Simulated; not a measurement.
# Angle-resolved view of bilayer GeS

Wanted: the bands by layer, the work function or ionisation potential, and valence spectra of bilayer GeS.

Program: an electronic-structure code. Level of theory: DFT, PBEsol, plane-wave PAW, default files, scalar-relativistic, in the first sound run; inputs show where later runs differ. Results are calculated unless marked as measured.

## 1. Set-up

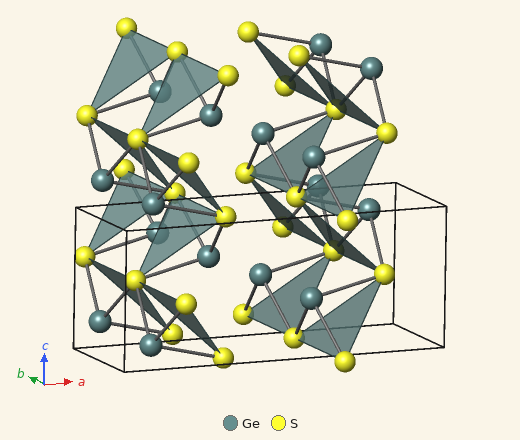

The cell as given, slightly off an axis (germanium teal, sulfur yellow). 1×2×2 cells are drawn. Some periodic images of atoms are drawn too.

## 2. The crystal that the slab is cut from

The crystal itself, as given and without relaxation, is the reference for what the surface changes.

input.yaml

```yaml
crystal:
  lattice:
    - [10.481, 0.0, 0.0]
    - [0.0, 3.646, 0.0]
    - [0.0, 0.0, 4.299]
  atoms:
    - { symbol: Ge, position: [0.8779, 0.75, 0.8723] }
    - { symbol: Ge, position: [0.6221, 0.25, 0.3723] }
    - { symbol: Ge, position: [0.3779, 0.75, 0.6277] }
    - { symbol: Ge, position: [0.1221, 0.25, 0.1277] }
    - { symbol: S, position: [0.1505, 0.75, 0.4977] }
    - { symbol: S, position: [0.3495, 0.25, 0.9977] }
    - { symbol: S, position: [0.6505, 0.75, 0.0023] }
    - { symbol: S, position: [0.8495, 0.25, 0.5023] }
kpoints:
  mp_grid: { grid: [4, 8, 6] }
scf:
  occupations: { method: fermi_dirac, width: 0.02 }
  n_extra_bands: 12
hamiltonian:
  xc: pbesol
  pseudopotentials: { kind: paw }
output:
  forces: true
  stress: true
  efg: { contact_densities: true }
  dos:
    projected: true
    de: 0.05
    e_range: [-30, 12]
    nscf_kmesh: { grid: [4, 12, 10] }
```

Command:

```console
$ dft run input.yaml --threads 4 --pin off --max-ram 10240MiB --backend cpu --events-out ev --progress --plain --runs-dir out
```

Numbers of over 12 decimals in the logs are rounded to 6 here.

The program printed:

```text
scf.n_extra_bands = 12 over 40 filled bands (N_el = 80.0): the run solves 52 bands
Engine: dft, aarch64-unknown-linux-gnu
Pseudopotentials: kind: paw
Pseudopotential: Ge, paw, valence charge 14, recommended cutoff 420 eV (normal), Ge.paw
Pseudopotential: S, paw, valence charge 6, recommended cutoff 420 eV (normal), S.paw
Functional definition: PBEsol
  exchange = pbesol_x
  correlation = pbesol_c
Crystal: 8 atoms, lattice volume = 164.281 Å³
Basis set: ecut = 420 eV, 3225 PW (Γ), exchange–correlation on 144×50×60 points (8 copies of the dense FFT grid, shifted against one another)
Bands: 52, of which v1, the nominal top of the filled ones, is band 40 counted from 1 (39 counted from 0)
Symmetry: 8 space group operations
Space group: Pnma (ITA 62), of the structure as read, at distance tolerance 5.5e-5 Å
k-points: 60 of 192
Non-local potential: Ge, projectors of the file, l = 0: 2, l = 1: 2, l = 2: 3, l = 3: 1
Non-local potential: S, projectors of the file, l = 0: 2, l = 1: 2, l = 2: 2
PAW form: soft (Blöchl's): semilocal exchange-correlation on the pseudo side does not see the compensation charge
PAW frozen core: Ge, regenerated for the run's functional, and the local potential with it (the file was generated under x = pbe(κ = 0.804, μ = 0.219515), c = pbe(β = 0.066725))
PAW frozen core: S, regenerated for the run's functional, and the local potential with it (the file was generated under x = pbe(κ = 0.804, μ = 0.219515), c = pbe(β = 0.066725))
PAW one-centre angular grid: Ge, 590 points (default); XC on 64 Gauss nodes
PAW one-centre angular grid: S, 110 points (default); XC on 64 Gauss nodes
Initial density: superposition of atomic densities (neutral atoms: chi_scale 0, normalization atom), corrected by the library's trained network
Initial wavefunctions: pseudopotential atomic-orbital guess
Functional: x = pbesol(κ = 0.804, μ = 0.123457), c = pbesol(β = 0.046)
SCF iter   1: F=—  HF=-20556.008655 eV  |F-HF|=—  |Δ(HF+E_count)|=         —  Δρ=5.47e-3  dr2=9.30e-2  ethr=1.77e-3  ⟨swp⟩=6.2  Hψ=11987  notcnv=0  defer=3
preconditioner: auto → Resta (q_TF=auto, 2.420 Å⁻¹)  ε∞=2.9  [insulator: Δε(μ)=0.977 eV  Ē_g=18.875 eV  σ=0.020 eV  W_gap=1.00  n_scr=44 (ndim 8)  ℏωp=25.9 eV  f_vac=0.000  D(μ)=0.00/eV (n_scr^D=0)  ε∞_Penn≈2.9]
SCF iter   2: F=—  HF=-20555.987745 eV  |F-HF|=—  |Δ(HF+E_count)|=   2.09e-2  Δρ=2.82e-3  dr2=2.43e-2  ethr=1.16e-4  ⟨swp⟩=2.0  Hψ=3985  notcnv=0  defer=329
SCF iter   3: F=—  HF=-20555.981792 eV  |F-HF|=—  |Δ(HF+E_count)|=   5.95e-3  Δρ=3.76e-4  dr2=2.69e-4  ethr=3.03e-5  ⟨swp⟩=2.0  Hψ=4143  notcnv=0  defer=329
SCF iter   4: F=—  HF=-20555.981793 eV  |F-HF|=—  |Δ(HF+E_count)|=   5.44e-7  Δρ=7.76e-5  dr2=8.21e-6  ethr=3.37e-7  ⟨swp⟩=2.0  Hψ=3951  notcnv=0  defer=329
SCF iter   5: F=—  HF=-20555.981949 eV  |F-HF|=—  |Δ(HF+E_count)|=   1.56e-4  Δρ=3.35e-5  dr2=1.39e-6  ethr=1.03e-8  ⟨swp⟩=2.0  Hψ=5191  notcnv=0  defer=329
SCF iter   6: F=-20555.981948 eV  HF=-20555.981948 eV  |F-HF|=6.42e-8  |Δ(HF+E_count)|=   1.19e-6  Δρ=8.13e-6  dr2=7.51e-8  ethr=1.25e-10  ⟨swp⟩=7.6  Hψ=14934  notcnv=0
SCF 1 converged in 6 iterations: F = -20555.981948 eV  dr2 = 7.51e-8
  greatest PAW one-centre occupation: 0.998 electrons in one spin orbital (limit 2), on the Ge atom at site 2 (counted from 0), in its partial waves of l = 2
NSCF: frozen V_eff on 126 k-points
SCF converged after 6 iterations
Free energy (F): -20555.981948 eV
Harris-Foulkes:  -20555.981948 eV  (|F-HF|=6.42e-8)
Internal energy: -20555.981948 eV  (E = F + TS)
E sigma→0 (E₀):  -20555.981948 eV
Fermi energy:    7.994631 eV
--- Per-component energies (eV) ---
  E_band       = -607.698602
  E_kinetic    = 863.467066
  E_local      = -10264.381380  (includes V_loc(G=0)·N_el)
  E_nonlocal   = 1779.462386
  E_hartree    = 4428.882924
  E_xc         = -682.667758
  E_vxc        = -605.451921  (∫ρ·V_xc dr)
  E_paw        = -10234.589513  (= ΣΔE_a)
  E_vpaw       = -1238.583242  (= ΣTr[D̂ρ^β])
  E_aug_tail   = 0.001323  (compensation charges beyond the density's cutoff)
  E_ewald      = -6450.076537
  E_core_change = 3.919542  (= ΣΔE_core)
  E_smearing   = -0.000000  (= −TS)
  E_closure    = 0.000000  (closes the sum)
  Σ components = -20555.981948   (vs F -20555.981948, Δ=0.00e0)
--- Forces (eV/Å), atoms counted from 1 ---
  atom   1  Ge     0.04115973     0.00000000     0.06937946
  atom   2  Ge    -0.04115973     0.00000000     0.06937946
  atom   3  Ge     0.04115973    -0.00000000    -0.06937946
  atom   4  Ge    -0.04115973    -0.00000000    -0.06937946
  atom   5  S     -0.01736746     0.00000000     0.07549516
  atom   6  S      0.01736746     0.00000000     0.07549516
  atom   7  S     -0.01736746    -0.00000000    -0.07549516
  atom   8  S      0.01736746    -0.00000000    -0.07549516
  max |Σ_I F_I| component: 3.47e-18 eV/Å
--- Stress (GPa, compression-positive) ---
       -1.157947       0.000000       0.000000
        0.000000      -0.843737      -0.000000
        0.000000      -0.000000      -0.942183
  P = ⅓ Tr σ = -0.9813 GPa (-9.813 kbar)
--- PAW observables at the nuclei: V_zz in 10²¹ V/m², potentials from the cell's mean, atoms counted from 1 ---
  atom   1  Ge V_zz =    -7.401988   η = 0.3451   by run symmetry: allowed
            electrostatic potential = -4320.467622 V   contact ρ = 209892.994809 e/Å³
  atom   2  Ge V_zz =    -7.401988   η = 0.3451   by run symmetry: allowed
            electrostatic potential = -4320.467622 V   contact ρ = 209892.994809 e/Å³
  atom   3  Ge V_zz =    -7.401988   η = 0.3451   by run symmetry: allowed
            electrostatic potential = -4320.467622 V   contact ρ = 209892.994809 e/Å³
  atom   4  Ge V_zz =    -7.401988   η = 0.3451   by run symmetry: allowed
            electrostatic potential = -4320.467622 V   contact ρ = 209892.994809 e/Å³
  atom   5  S  V_zz =    -5.366386   η = 0.0227   by run symmetry: allowed
            electrostatic potential = -1633.398959 V   contact ρ = 19703.754264 e/Å³
  atom   6  S  V_zz =    -5.366386   η = 0.0227   by run symmetry: allowed
            electrostatic potential = -1633.398959 V   contact ρ = 19703.754264 e/Å³
  atom   7  S  V_zz =    -5.366386   η = 0.0227   by run symmetry: allowed
            electrostatic potential = -1633.398959 V   contact ρ = 19703.754264 e/Å³
  atom   8  S  V_zz =    -5.366386   η = 0.0227   by run symmetry: allowed
            electrostatic potential = -1633.398959 V   contact ρ = 19703.754264 e/Å³
--- Band table (eV; the first three rows and the last of 60) ---
  k-point 0: bands = [... 36 lower, 5.8061, 6.6061, 6.6162, 7.4639, 8.5175, 9.9448, 10.1402, 10.4443, ... 8 higher]
  k-point 1: bands = [... 36 lower, 5.8779, 6.1415, 7.0473, 7.3556, 8.6524, 9.7742, 10.1739, 10.2675, ... 8 higher]
  k-point 2: bands = [... 36 lower, 5.8521, 7.0036, 7.0537, 7.4317, 8.9619, 9.2965, 9.5175, 9.9803, ... 8 higher]
  k-point 59: bands = [... 36 lower, 6.0226, 6.0226, 6.0226, 6.0226, 10.2274, 10.2274, 10.2274, 10.2274, ... 8 higher]
```

Elapsed: 20 s, on 4 threads of Arm Neoverse V1, shared host; peak memory 0.82 GiB; 79 s of CPU time.

This step gave:

| Property | Result |
| --- | --- |
| free energy | -20555.9819 eV |
| Fermi energy | 7.995 eV |
| symmetry operations | 8 |
| pressure | -0.9813 GPa |
| gap on the k-mesh | 1.054 eV |
| zero of energy | valence-band maximum |
| share of occupied states in no projected shell | 0.0036 of the occupied states in the window |

Simulated valence spectra by photon energy, shown to 13 eV, since a deeper line would dwarf them at some energies; the 100 % can be that line's tail at the edge; this run's widths, added to any smearing of the DOS itself: Gaussian 0.45 eV, Lorentzian 0.1 eV plus 0.05 an eV of depth. Intensity against binding energy, zero at the valence-band maximum; values in % of the maximum within 13 eV:

```
binding energy (eV)  21.2 eV  150 eV  1486.7 eV  5950 eV
                  0     16.8    20.9       13.5     13.5
                  2     88.7    89.0       44.8     29.5
                  4     81.0    77.2       41.4     24.6
                  6     11.0    21.1       20.1     23.3
                  8     24.9    54.1       63.9     88.7
                 10     1.61    10.7       8.10     7.86
                 12        -    36.0       41.1     39.8
```

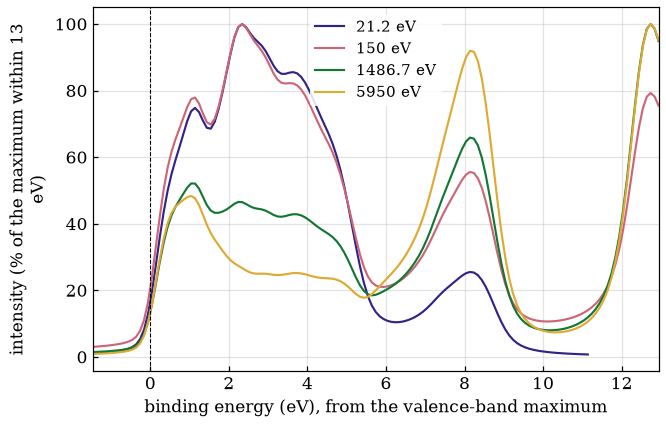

Intensity against binding energy.

The spectra weight each projected shell by its atomic cross section (Dirac–Hartree–Slater) and angular factor, for linear light with the analyser at 30° from the polarisation. Broadening, on top of any smearing of the DOS itself: a Gaussian of 0.45 eV and a Lorentzian of 0.1 eV plus 0.05 times the binding energy (full widths), Fermi edge at 20 K. Curves are cut 10 eV under the photon energy, above any shell that the free atom's threshold puts out of reach, or at the lower edge of the window: 11.2 eV at 21.2 eV, 25.9 eV at 150 eV, 25.9 eV at 1486.7 eV and 25.9 eV at 5950 eV. Dipole terms alone, which is rough above 3 keV; no background, satellites or final-state effects.

How the area divides among the shells (%):

```
shell  21.2 eV  150 eV  1486.7 eV  5950 eV
Ge 4s      0.0     1.2        7.3     36.0
Ge 4p     20.8     0.4        3.5      6.2
Ge 3d      0.0    89.2       75.2     27.8
 S 3s      0.0     2.7        9.3     27.0
 S 3p     79.2     6.5        4.7      3.0
```

## 3. Relaxing the atoms

System of this step: GeS. The cell holds 8 atoms: 4 Ge and 4 S. Its edges and angles: a = 3.646 Å, b = 4.299 Å, c = 22.922 Å, α = 90.0°, β = 90.0°, γ = 90.0°. It derives from GeS. How the cell was made: sheets cut from a layered crystal; 2 sheets. Regions: L1, 2 atoms (1 S and 1 Ge); L2, 2 atoms (1 Ge and 1 S); L3, 2 atoms (1 S and 1 Ge); rest, 2 atoms (1 S and 1 Ge). Vacuum lies along c.

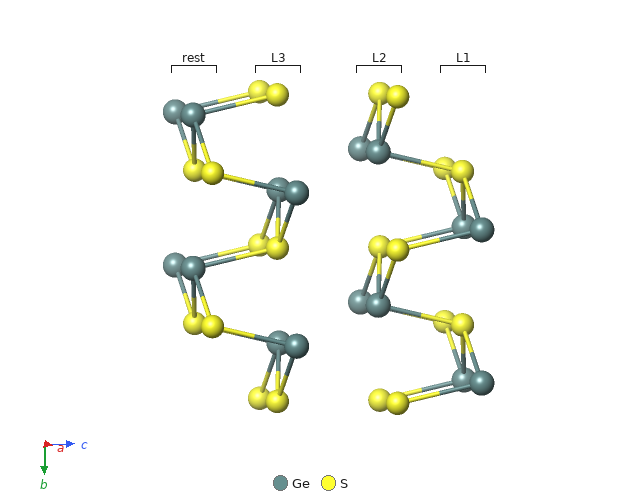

The cell of this step (germanium teal, sulfur yellow). 2×2×1 cells are drawn. Some periodic images of atoms are drawn too.

Levels and vacuum steps follow bond lengths, so the atoms are relaxed first. A dispersion term is on, which sets the spacing of the sheets.

input.yaml

```yaml
crystal:
  lattice:
    - [3.646, 0.0, 0.0]
    - [0.0, 4.299, 0.0]
    - [0.0, 0.0, 22.9215398]
  atoms:
    - { symbol: Ge, position: [0.75, 0.8723, 0.672796851] }
    - { symbol: S, position: [0.25, 0.5023, 0.659810795] }
    - { symbol: S, position: [0.75, 0.0023, 0.568816952] }
    - { symbol: Ge, position: [0.25, 0.3723, 0.555830896] }
    - { symbol: Ge, position: [0.75, 0.6277, 0.444169104] }
    - { symbol: S, position: [0.25, 0.9977, 0.431183048] }
    - { symbol: S, position: [0.75, 0.4977, 0.340189205] }
    - { symbol: Ge, position: [0.25, 0.1277, 0.327203149] }
kpoints:
  mp_grid: { grid: [6, 6, 1] }
scf:
  occupations: { method: fermi_dirac, width: 0.02 }
  n_extra_bands: 8
hamiltonian:
  xc: pbesol
  pseudopotentials: { kind: paw }
  dispersion: d3bj
output:
  forces: true
  write_potential: true
  volumetric_format: []
relax:
  f_tol: 0.03
  max_steps: 45
```

The program printed:

```text
[...]
Crystal: 8 atoms, lattice volume = 359.276 Å³
Basis set: ecut = 420 eV, 7031 PW (Γ), exchange–correlation on 50×60×320 points (8 copies of the dense FFT grid, shifted against one another)
Bands: 48, of which v1, the nominal top of the filled ones, is band 40 counted from 1 (39 counted from 0)
Symmetry: 4 space group operations
[...]
k-points: 16 of 36
[...]
SCF iter   1: F=—  HF=-20557.399238 eV  |F-HF|=—  |Δ(HF+E_count)|=         —  Δρ=3.46e-3  dr2=8.63e-2  ethr=1.77e-3  ⟨swp⟩=7.5  Hψ=3126  notcnv=0
[...]
SCF iter   6: F=-20557.379345 eV  HF=-20557.379344 eV  |F-HF|=1.32e-6  |Δ(HF+E_count)|=   1.37e-5  Δρ=3.12e-5  dr2=3.81e-6  ethr=2.81e-8  ⟨swp⟩=9.8  Hψ=6304  notcnv=0
SCF 1 converged in 6 iterations: F = -20557.379345 eV  dr2 = 3.81e-6
[...]
relax step   1: F+E_penalty+E_count = -20557.37934502 eV  Δ(F+E_penalty+E_count) = +0.000e0 eV  max|allowed force component| = 3.120e-1 eV/Å  Δτ_max = 0.0000 Å  (6 SCF iters, dr2 threshold 2.25e-5 eV, accepted)
[...]
iter 1 solved again at ethr=1.56e-4 eV; its pass at ethr=3.10e-3 eV (dr2=1.25e-1 eV) is discarded
[...]
SCF iter   6: F=-20557.405669 eV  HF=-20557.405669 eV  |F-HF|=5.52e-7  |Δ(HF+E_count)|=   9.60e-6  Δρ=2.90e-5  dr2=3.19e-6  ethr=7.60e-9  ⟨swp⟩=11.2  Hψ=7301  notcnv=0
SCF 2 converged in 6 iterations: F = -20557.405669 eV  dr2 = 3.19e-6
[...]
relax step   2: F+E_penalty+E_count = -20557.40566943 eV  Δ(F+E_penalty+E_count) = -2.632e-2 eV  max|allowed force component| = 1.938e-1 eV/Å  Δτ_max = 0.1945 Å  (6 SCF iters, dr2 threshold 6.08e-6 eV, accepted)
SCF iter   1: F=—  HF=-20557.414261 eV  |F-HF|=—  |Δ(HF+E_count)|=         —  Δρ=1.86e-3  dr2=1.03e-2  ethr=9.77e-5  ⟨swp⟩=5.5  Hψ=2016  notcnv=0  defer=36
[...]
SCF iter   6: F=-20557.412583 eV  HF=-20557.412583 eV  |F-HF|=6.08e-9  |Δ(HF+E_count)|=   3.89e-7  Δρ=6.94e-6  dr2=1.83e-7  ethr=2.93e-9  ⟨swp⟩=10.1  Hψ=5787  notcnv=0
SCF 3 converged in 6 iterations: F = -20557.412583 eV  dr2 = 1.83e-7
relax step   3: F+E_penalty+E_count = -20557.41258336 eV  Δ(F+E_penalty+E_count) = -6.914e-3 eV  max|allowed force component| = 5.288e-2 eV/Å  Δτ_max = 0.0498 Å  (6 SCF iters, dr2 threshold 2.35e-6 eV, accepted)
[...]
relax step   4: F+E_penalty+E_count = -20557.41400095 eV  Δ(F+E_penalty+E_count) = -1.418e-3 eV  max|allowed force component| = 3.452e-2 eV/Å  Δτ_max = 0.0169 Å  (6 SCF iters, accepted)
[...]
relax step   5: F+E_penalty+E_count = -20557.41399255 eV  Δ(F+E_penalty+E_count) = +8.405e-6 eV  max|allowed force component| = 4.415e-2 eV/Å  Δτ_max = 0.0169 Å  (6 SCF iters, rejected (line search))
SCF iter   1: F=—  HF=-20557.414720 eV  |F-HF|=—  |Δ(HF+E_count)|=         —  Δρ=4.99e-4  dr2=5.59e-4  ethr=8.46e-6  ⟨swp⟩=4.1  Hψ=2142  notcnv=0  defer=36
[...]
SCF iter   6: F=-20557.414567 eV  HF=-20557.414567 eV  |F-HF|=8.57e-9  |Δ(HF+E_count)|=   1.55e-8  Δρ=2.16e-6  dr2=1.06e-8  ethr=1.25e-10  ⟨swp⟩=9.0  Hψ=5044  notcnv=0
SCF 6 converged in 6 iterations: F = -20557.414567 eV  dr2 = 1.06e-8
relax step   6: F+E_penalty+E_count = -20557.41456696 eV  Δ(F+E_penalty+E_count) = -5.660e-4 eV  max|allowed force component| = 1.288e-2 eV/Å  Δτ_max = 0.0083 Å  (6 SCF iters, accepted)
NSCF: frozen V_eff on 16 k-points
the band table was solved once a step of the walk had ended and its energy, with any forces and stress, was formed, with the checks that follow a solve (3643 applications of the Hamiltonian). They found nothing against the state; the energy, forces and stress were not computed again (output.eigenvalues in the input reference)
SCF converged after 6 iterations
Free energy (F): -20557.414567 eV
[...]
Internal energy: -20557.414567 eV  (E = F + TS)
E sigma→0 (E₀):  -20557.414567 eV
Fermi energy:    1.364272 eV
[...]
--- Forces (eV/Å), atoms counted from 1 ---
  atom   1  Ge     0.00000000     0.00259394     0.00452783
  atom   2  S      0.00000000    -0.00777066    -0.00405250
  atom   3  S      0.00000000    -0.00502240    -0.00855739
  atom   4  Ge     0.00000000     0.01287633     0.01267593
  atom   5  Ge     0.00000000    -0.01287633    -0.01267593
  atom   6  S      0.00000000     0.00502240     0.00855739
  atom   7  S      0.00000000     0.00777066     0.00405250
  atom   8  Ge     0.00000000    -0.00259394    -0.00452783
  max |Σ_I F_I| component: 2.60e-18 eV/Å
--- Band table (eV; the first three rows and the last of 16) ---
  k-point 0: bands = [... 36 lower, -0.8971, -0.8491, 0.1293, 0.6805, 2.2466, 3.1855, 3.3653, 3.5579, ... 4 higher]
  k-point 1: bands = [... 36 lower, -0.7510, -0.4214, -0.0390, 0.4763, 2.3931, 3.3297, 3.4707, 3.5643, ... 4 higher]
  k-point 2: bands = [... 36 lower, -0.7542, 0.0265, 0.4179, 0.6318, 2.4312, 2.7608, 2.9906, 3.3645, ... 4 higher]
  k-point 15: bands = [... 36 lower, -1.0226, -1.0226, -0.5227, -0.5227, 3.9860, 3.9860, 4.0415, 4.0415, ... 4 higher]
--- Relaxed structure (6 steps of the walk, 5 accepted, 0 SCFs on fresh bases) ---
  F+E_penalty+E_count = -20557.41456696 eV   max|allowed force component| = 1.288e-2 eV/Å
  atoms:
    - { symbol: Ge, position: [0.75, 0.881986, 0.665418] }
    - { symbol: S, position: [0.250000, 0.505774, 0.654891] }
    - { symbol: S, position: [0.75, 0.00291226, 0.563482] }
    - { symbol: Ge, position: [0.250000, 0.376905, 0.551752] }
    - { symbol: Ge, position: [0.75, 0.623095, 0.448248] }
    - { symbol: S, position: [0.250000, 0.997088, 0.436518] }
    - { symbol: S, position: [0.75, 0.494226, 0.345109] }
    - { symbol: Ge, position: [0.250000, 0.118014, 0.334582] }
```

Wall time 18 s (4 threads); peak memory 0.85 GiB.

Step by step:

```
step  energy less that of the first step (eV)  largest force component (eV/Å)
   1                                   0.0000                          0.3120
   2                                  -0.0263                          0.1938
   3                                  -0.0332                          0.0529
   4                                  -0.0347                          0.0345
   5                                  -0.0346                          0.0442
   6                                  -0.0352                          0.0129
```

Relaxation step 5 was tried and not accepted.

The run keeps the 4 symmetry operations that it works with, so distortions that break them were not tested.

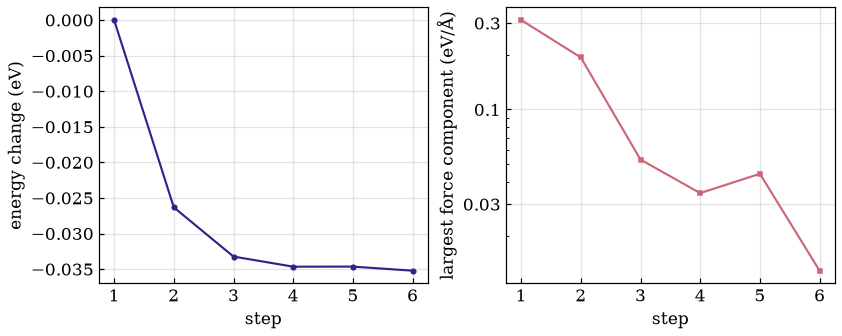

Energy and largest force along the relaxation.

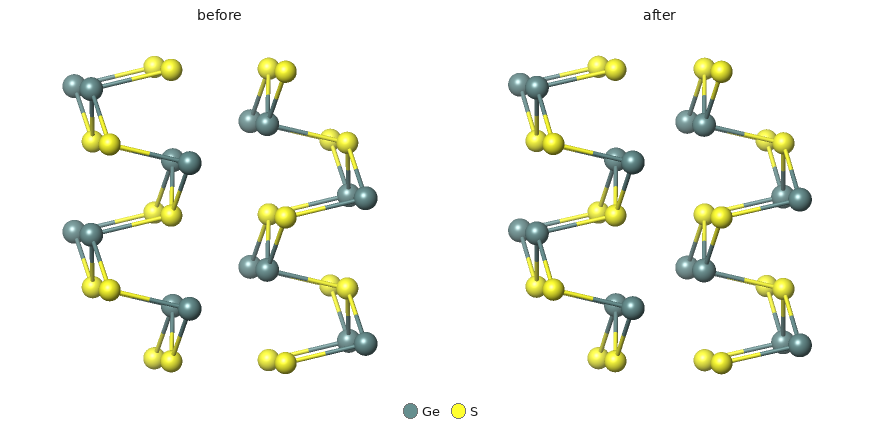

Before and after, at one scale.

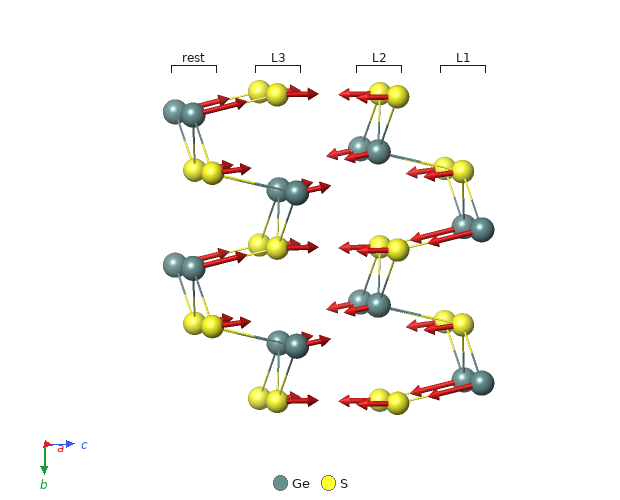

Displacements in the relaxation, exaggerated; the longest in the cell stands for 0.17 Å. 2×2×1 cells are drawn. Some periodic images of atoms are drawn too.

The atoms that moved most (Å):

```
atom     dx      dy      dz  length
 Ge8  0.000  -0.042   0.169   0.174
 Ge1  0.000   0.042  -0.169   0.174
  S3  0.000   0.003  -0.122   0.122
  S6  0.000  -0.003   0.122   0.122
  S2  0.000   0.015  -0.113   0.114
  S7  0.000  -0.015   0.113   0.114
 Ge5  0.000  -0.020   0.093   0.096
 Ge4  0.000   0.020  -0.093   0.096
```

A gap read on the k-mesh alone can miss the band edges.

Numbers from this step:

* free energy: -20557.4146 eV
* Fermi energy: 1.364 eV
* symmetry operations: 4
* gap on the k-mesh: 1.374 eV
* ionisation potential, upper face: 4.968 eV
* upper vacuum level less the lowest empty level (Kohn–Sham affinity): 3.594 eV
* ionisation potential, lower face: 4.968 eV

The relaxation ends 4.4 meV an atom lower, with a largest force component of 0.013 eV/Å.

(Part 1 of 3 ends here.)

[Logs are printed without paths, hosts, clocks, repeated set-up lines and the standing remarks that a program may print on its own settings, such as how far it seeks lower states.]

[Hosts, paths, dates, database ids (printed as entryN), source tags and the programs' standing remarks are cut or masked in the printed files.]

[Maps of the electrostatic potential energy from the program leave out the sawtooth potential of an applied field or a dipole correction, so their vacuum need not be flat; work functions include it.]
